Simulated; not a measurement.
**FeI2: single-point calculation**

- system: FeI2 (P-3m1, 3 atoms in the cell)
- method: DFT, PBE, PAW with the program's default frozen-core files, scalar-relativistic, spin-polarised

The structure derives from an entry of the Crystallography Open Database. It belongs to a series of runs on one base structure; here: free moments from the typed start, PAW files. Figures and captions count atoms from 1; the log counts them from 0 in places.

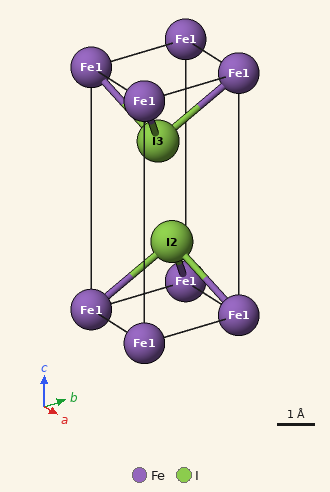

The input geometry (ball-and-stick view of the cell of the calculation, seen slightly off an axis; atoms are numbered from 1 in the order of the input).

**Input**
```yaml
crystal:
  lattice:
    - [4.04, 0.0, 0.0]
    - [-2.02, 3.4987426313, 0.0]
    - [0.0, 0.0, 6.75]
  atoms:
    - { symbol: Fe, position: [0.0, 0.0, 0.0], spin: 3.0 }
    - { symbol: I, position: [0.3333333333, 0.6666666667, 0.25] }
    - { symbol: I, position: [0.6666666667, 0.3333333333, 0.75] }
magnetization:
  spin_polarized: true
kpoints:
  mp_grid: { grid: [8, 8, 4] }
scf:
  occupations: { method: fermi_dirac, width: 0.05 }
  lower_state_search: "off"
hamiltonian:
  xc: pbe
  pseudopotentials: { kind: paw }
output:
  forces: true
  stress: true
  eigenvalues: true
```

Machine: 2 threads of AMD EPYC (Zen 5), 32 GiB of memory available, shared host.

Launched with:
```bash
dft run input.yaml --threads 2 --pin off --max-ram 6144MiB --backend cpu --events-out ev --progress --plain --runs-dir out
```

**What the program printed**
```
Engine: dft, x86_64-unknown-linux-gnu
Pseudopotentials: kind: paw
Pseudopotential: Fe, paw, valence charge 16, recommended cutoff 420 eV (normal), Fe.paw
Pseudopotential: I, paw, valence charge 17, recommended cutoff 420 eV (normal), I.paw
Functional definition: PBE
  parameter kappa = 0.804
  parameter beta = 0.06672455060314922
  exchange = pbe_x(kappa = kappa, mu = beta*pi^2/3)
  correlation = pbe_c(beta = beta)
Crystal: 3 atoms, lattice volume = 95.411 Å³
Basis set: ecut = 420 eV, 1883 PW (Γ), exchange–correlation on 60×60×96 points (8 copies of the dense FFT grid, shifted against one another)
Bands: 32, of which v1, the nominal top of the filled ones, is band 25 counted from 1 (24 counted from 0)
Symmetry: 12 space group operations
Space group: P-3m1 (ITA 164), of the structure as read, at distance tolerance 4.6e-5 Å
Magnetic group: BNS 164.85 (UNI 1315), of the structure as read, at distance tolerance 4.6e-5 Å
k-points: 35 of 256
Non-local potential: Fe, projectors of the file, l = 0: 3, l = 1: 2, l = 2: 3, l = 3: 1
Non-local potential: I, projectors of the file, l = 0: 2, l = 1: 2, l = 2: 2, l = 3: 2
PAW form: soft (Blöchl's): semilocal exchange-correlation on the pseudo side does not see the compensation charge
PAW one-centre angular grid: Fe, 590 points (default); XC on 64 Gauss nodes
PAW one-centre angular grid: I, 590 points (default); XC on 64 Gauss nodes
Initial density: superposition of atomic densities (chi_scale 0.1, normalization cell, long waves kept (reshape's long-wave potential 0.11 eV rms))
Starting moments: Σ|m| = 3 μB on 1 of 3 sites
Initial wavefunctions: pseudopotential atomic-orbital guess
Functional: x = pbe(κ = 0.804, μ = 0.2195149727645171), c = pbe(β = 0.06672455060314922)
SCF iter   1: F=—  HF=-19515.472163 eV  |F-HF|=—  |Δ(HF+E_count)|=         —  Δρ=2.45e-1 (↑6.01e-2 ↓2.45e-1)  dr2=1.25e2  dr2_m=8.11e0  M=0.363 μB ∫|m|=0.487 μB  β_m=0.30  ethr=3.10e-3  ⟨swp⟩=7.5  Hψ=9837  notcnv=0
preconditioner: auto → Kerker (q_TF=auto, 2.450 Å⁻¹)  [metal: Δε(μ)=0.007 eV  Ē_g=9.268 eV  σ=0.050 eV  W_gap=0.04  n_scr=22 (ndim 8)  ℏωp=17.8 eV  f_vac=0.065  D(μ)=2.46/eV (n_scr^D=22)]
spin=Collinear: Kerker preconditioning applied to the charge; magnetization (m = ρ↑ − ρ↓) channel mixes plain (no charge-response kernel on spin).
SCF iter   2: F=—  HF=-19510.291686 eV  |F-HF|=—  |Δ(HF+E_count)|=    5.18e0  Δρ=1.08e-1 (↑6.71e-2 ↓1.08e-1)  dr2=1.89e1  dr2_m=5.66e-1  M=4.001 μB ∫|m|=4.019 μB  β_m=0.30  ethr=3.10e-3  ⟨swp⟩=4.5  Hψ=6076  notcnv=0  defer=71
SCF iter   3: F=—  HF=-19506.894586 eV  |F-HF|=—  |Δ(HF+E_count)|=    3.40e0  Δρ=5.45e-2 (↑1.59e-2 ↓5.45e-2)  dr2=2.65e0  dr2_m=4.67e-1  M=4.000 μB ∫|m|=4.009 μB  β_m=0.30  ethr=3.10e-3  ⟨swp⟩=3.9  Hψ=5514  notcnv=0  defer=36
Mixer restart at iter 3: flushing history
spin-set hold released at iteration 3 (the charge has settled, or the pull on large starting moments outlasts its swing): the magnetisation degrees of freedom join the quasi-Newton model from the next iteration; the mixer history was flushed
SCF iter   4: F=—  HF=-19506.484877 eV  |F-HF|=—  |Δ(HF+E_count)|=   4.10e-1  Δρ=1.97e-2 (↑1.25e-2 ↓1.97e-2)  dr2=4.89e-1  dr2_m=1.89e-1  M=3.994 μB ∫|m|=4.000 μB  β_m=0.35  ethr=3.10e-3  ⟨swp⟩=2.2  Hψ=4913  notcnv=0  defer=70
SCF iter   5: F=—  HF=-19506.497140 eV  |F-HF|=—  |Δ(HF+E_count)|=   1.23e-2  Δρ=1.46e-2 (↑8.50e-3 ↓1.46e-2)  dr2=2.91e-1  dr2_m=9.75e-2  M=4.000 μB ∫|m|=4.008 μB  β_m=0.65  ethr=9.78e-4  ⟨swp⟩=2.0  Hψ=2940  notcnv=0  defer=70
SCF iter   6: F=—  HF=-19506.502223 eV  |F-HF|=—  |Δ(HF+E_count)|=   5.08e-3  Δρ=3.16e-3 (↑1.32e-3 ↓3.16e-3)  dr2=3.48e-2  dr2_m=1.78e-3  M=4.000 μB ∫|m|=4.022 μB  β_m=0.82  ethr=5.83e-4  ⟨swp⟩=3.2  Hψ=3442  notcnv=0  defer=70
SCF iter   7: F=—  HF=-19506.506849 eV  |F-HF|=—  |Δ(HF+E_count)|=   4.63e-3  Δρ=2.92e-3 (↑1.21e-3 ↓2.92e-3)  dr2=2.62e-2  dr2_m=9.90e-4  M=4.000 μB ∫|m|=4.020 μB  β_m=0.91  ethr=6.97e-5  ⟨swp⟩=2.1  Hψ=3247  notcnv=0  defer=70
SCF iter   8: F=—  HF=-19506.506952 eV  |F-HF|=—  |Δ(HF+E_count)|=   1.04e-4  Δρ=1.20e-3 (↑7.40e-4 ↓1.20e-3)  dr2=2.28e-3  dr2_m=3.41e-4  M=4.000 μB ∫|m|=4.020 μB  β_m=0.80  ethr=5.25e-5  ⟨swp⟩=2.2  Hψ=3354  notcnv=0  defer=72
SCF iter   9: F=—  HF=-19506.507004 eV  |F-HF|=—  |Δ(HF+E_count)|=   5.18e-5  Δρ=7.85e-4 (↑2.30e-4 ↓7.85e-4)  dr2=4.36e-4  dr2_m=1.15e-4  M=4.000 μB ∫|m|=4.021 μB  β_m=0.90  ethr=4.56e-6  ⟨swp⟩=2.0  Hψ=3383  notcnv=0  defer=72
SCF iter  10: F=—  HF=-19506.507375 eV  |F-HF|=—  |Δ(HF+E_count)|=   3.71e-4  Δρ=2.83e-4 (↑8.64e-5 ↓2.83e-4)  dr2=1.74e-4  dr2_m=1.44e-5  M=4.000 μB ∫|m|=4.020 μB  β_m=0.95  ethr=8.72e-7  ⟨swp⟩=2.0  Hψ=4021  notcnv=0  defer=72
SCF iter  11: F=—  HF=-19506.507418 eV  |F-HF|=—  |Δ(HF+E_count)|=   4.34e-5  Δρ=6.35e-5 (↑3.68e-5 ↓6.35e-5)  dr2=1.36e-5  dr2_m=4.13e-7  M=4.000 μB ∫|m|=4.020 μB  β_m=0.97  ethr=3.48e-7  ⟨swp⟩=2.0  Hψ=2740  notcnv=0  defer=72
SCF iter  12: F=—  HF=-19506.507432 eV  |F-HF|=—  |Δ(HF+E_count)|=   1.44e-5  Δρ=2.79e-5 (↑1.56e-5 ↓2.79e-5)  dr2=2.01e-6  dr2_m=8.03e-8  M=4.000 μB ∫|m|=4.020 μB  β_m=0.99  ethr=2.72e-8  ⟨swp⟩=2.5  Hψ=3580  notcnv=0  defer=72
SCF iter  13: F=—  HF=-19506.507434 eV  |F-HF|=—  |Δ(HF+E_count)|=   1.23e-6  Δρ=1.08e-5 (↑8.81e-6 ↓1.08e-5)  dr2=2.96e-7  dr2_m=8.04e-9  M=4.000 μB ∫|m|=4.020 μB  β_m=0.99  ethr=4.02e-9  ⟨swp⟩=2.6  Hψ=3482  notcnv=0  defer=72
SCF iter  14: F=—  HF=-19506.507434 eV  |F-HF|=—  |Δ(HF+E_count)|=   2.21e-7  Δρ=6.67e-6 (↑5.14e-6 ↓6.67e-6)  dr2=1.43e-7  dr2_m=1.66e-9  M=4.000 μB ∫|m|=4.020 μB  β_m=1.00  ethr=2.00e-10  ⟨swp⟩=12.2  Hψ=10509  notcnv=0
SCF iter  15: F=-19506.507434 eV  HF=-19506.507434 eV  |F-HF|=5.98e-9  |Δ(HF+E_count)|=   1.68e-8  Δρ=1.49e-6 (↑9.80e-7 ↓1.49e-6)  dr2=6.35e-9  dr2_m=2.92e-10  M=4.000 μB ∫|m|=4.020 μB  ethr=2.00e-10  ⟨swp⟩=4.5  Hψ=7407  notcnv=0
SCF 1 converged in 15 iterations: F = -19506.507434 eV  dr2 = 6.35e-9
  greatest PAW one-centre occupation: 1.004 electrons in one spin orbital (limit 2), on the Fe atom at site 0 (counted from 0), in its partial waves of l = 1
```

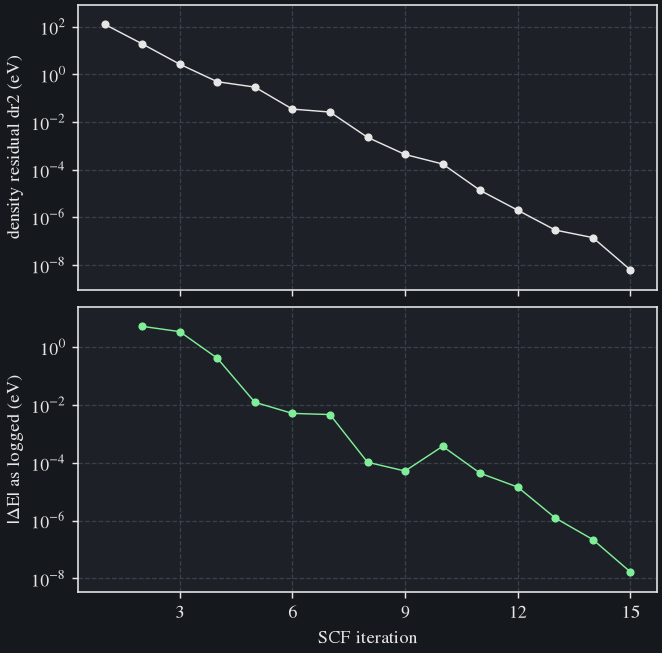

Convergence of the self-consistent field: density residual dr2 and size of the energy change against the SCF iteration. The residual falls at every step.

```
SCF converged after 15 iterations
Magnetization: 4.0000 μB (27.0000 up, 23.0000 down)
Absolute magnetization: 4.0211 μB (∫|ρ↑−ρ↓|, with the PAW one-centre terms)
Spin contamination: 0.0185 ħ² per cell (⟨S²⟩ above its minimum at these occupations)
Per-site moments (μB) at R_I (Å): [(3.474526647433081, 1.1875551603154852), (0.1594628264032613, 1.1875551603154852), (0.15946282640326176, 1.1875551603154852)]
Free energy (F): -19506.507434 eV
Harris-Foulkes:  -19506.507434 eV  (|F-HF|=5.98e-9)
Internal energy: -19506.481573 eV  (E = F + TS)
E sigma→0 (E₀):  -19506.494503 eV
Entropy (-TS):   -0.025861 eV (-8.620 meV/atom)
Fermi energy:    7.632232 eV
--- Per-component energies (eV) ---
  E_band       = -1116.982168
  E_kinetic    = 716.913594
  E_local      = -7341.833743  (includes V_loc(G=0)·N_el)
  E_nonlocal   = 49.126950
  E_hartree    = 3500.667306
  E_xc         = -368.907624
  E_vxc        = -402.113765  (∫ρ·V_xc dr)
  E_paw        = -11004.446969  (= ΣΔE_a)
  E_vpaw       = -1140.408994  (= ΣTr[D̂ρ^β])
  E_aug_tail   = 0.000851  (compensation charges beyond the density's cutoff)
  E_ewald      = -5058.001936
  E_smearing   = -0.025861  (= −TS)
  E_closure    = 0.000000  (closes the sum)
  Σ components = -19506.507434   (vs F -19506.507434, Δ=0.00e0)
--- Forces (eV/Å), atoms counted from 1 ---
  atom   1  Fe    -0.00000000     0.00000000     0.00000000
  atom   2  I     -0.00000000     0.00000000    -0.58179044
  atom   3  I      0.00000000    -0.00000000     0.58179044
  max |Σ_I F_I| component: 9.25e-18 eV/Å
--- Stress (GPa, compression-positive) ---
       -1.041041       0.000000       0.000000
       -0.000000      -1.041041      -0.000000
        0.000000      -0.000000      -1.438493
  P = ⅓ Tr σ = -1.1735 GPa (-11.735 kbar)
--- Band table (eV; the first three rows and the last of 70) ---
  k-point 0 ↑: bands = ["-81.7927", "-47.9306", "-47.8066", "-47.8066", "-37.4330", "-37.4330", "-37.4330", "-37.4330", "-37.4273", "-37.4273", "-37.4265", "-37.4265", "-37.4247", "-37.4243", "-5.9266", "-5.1306", "2.3001", "3.6836", "3.6836", "4.4820", "4.6739", "4.6739", "6.4040", "6.4908", "6.4908", "7.0562", "7.0562", "10.2581", "11.5633", "13.6463", "13.6463", "15.1139"]
  k-point 1 ↑: bands = ["-81.7927", "-47.9306", "-47.8066", "-47.8066", "-37.4330", "-37.4330", "-37.4330", "-37.4330", "-37.4272", "-37.4272", "-37.4265", "-37.4265", "-37.4247", "-37.4244", "-5.8420", "-5.2489", "2.6365", "3.6901", "3.6901", "4.4952", "4.6736", "4.6736", "5.6605", "6.4086", "6.4086", "7.1466", "7.1466", "10.9381", "11.6471", "13.5285", "13.5285", "14.8874"]
  k-point 2 ↑: bands = ["-81.7927", "-47.9306", "-47.8066", "-47.8066", "-37.4330", "-37.4330", "-37.4330", "-37.4330", "-37.4270", "-37.4270", "-37.4267", "-37.4267", "-37.4246", "-37.4245", "-5.7009", "-5.4229", "3.1284", "3.6966", "3.6966", "4.6364", "4.6733", "4.6733", "4.7336", "6.3422", "6.3422", "7.2214", "7.2214", "11.6008", "11.6963", "13.4221", "13.4221", "14.6544"]
  k-point 34 ↓: bands = ["-77.9335", "-44.0780", "-44.0669", "-44.0666", "-37.3996", "-37.3995", "-37.3992", "-37.3992", "-37.3958", "-37.3957", "-37.3957", "-37.3955", "-37.3926", "-37.3926", "-4.7642", "-4.7536", "3.1161", "3.4743", "3.9455", "4.3563", "5.3914", "5.4379", "7.6783", "7.7710", "8.0418", "8.7736", "8.9845", "11.7177", "12.4778", "12.9164", "14.2197", "14.8582"]
```

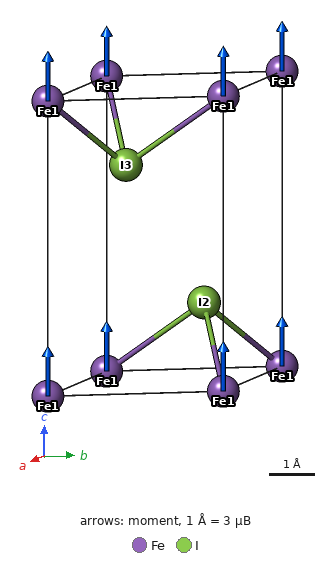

Magnetic moments of the sites as blue arrows (ball-and-stick view of the cell of the calculation, seen slightly off an axis; atoms are numbered from 1 in the order of the input); small moments hardly show. The run is collinear, so the axis drawn is arbitrary. Site moments: Fe1 (3.47 μB); I2, I3 (0.16 μB). They are counted near the atoms and needn't add up to the moment of the cell.

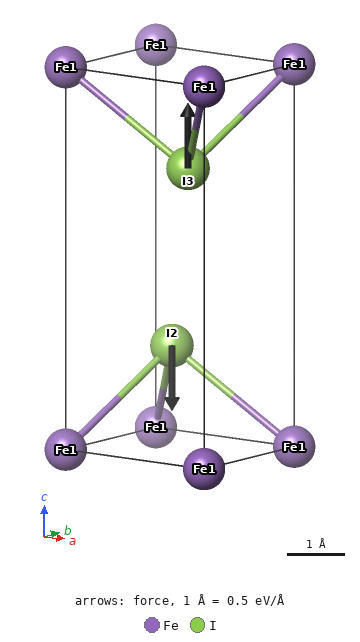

Forces on the atoms as black arrows (ball-and-stick view of the cell of the calculation, seen slightly off an axis; atoms are numbered from 1 in the order of the input). The largest act on I2, I3 (0.58 eV/Å). The geometry is not a stationary point of this energy.

**Results in brief**

```tsv
quantity	value
outcome	converged
space group (tolerance 0.01 Å)	P-3m1 (164)
electrons treated	50
free energy	−19506.5074 eV
Fermi energy	7.632 eV
net moment of the cell	4.00 μB
integrated absolute moment	4.02 μB
pressure	−1.17 GPa
largest force (length of the vector)	0.582 eV/Å
wall time	3.9 s (CPU time 7.5 s)
peak memory	0.53 GiB
```
